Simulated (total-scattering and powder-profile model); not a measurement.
# What X-rays and neutrons weigh differently in Ag₃PO₄

Ag₃PO₄, cubic, space group P4̄3n (No. 218); a = 6.026 Å. Both functions were computed from this structure, cut at Q = 20 Å⁻¹.

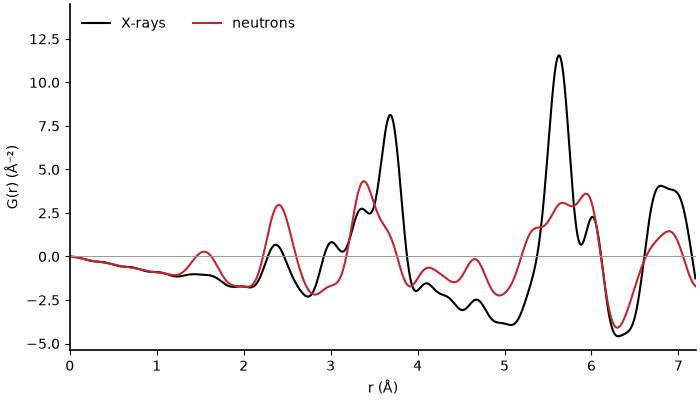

Every pair of atoms contributes at the same distance to both curves, but not with the same weight, since it counts by the product of what both atoms scatter. Ag–Ag pairs, nearest at 3.01 Å, have a weight of 4.00 with X-rays and 1.06 with neutrons (1 would be a pair of average scatterers). X-rays weigh atoms by their electrons (Ag 47, P 15 and O 8), neutrons by nuclear scattering lengths (Ag 5.9 fm, P 5.1 fm and O 5.8 fm).
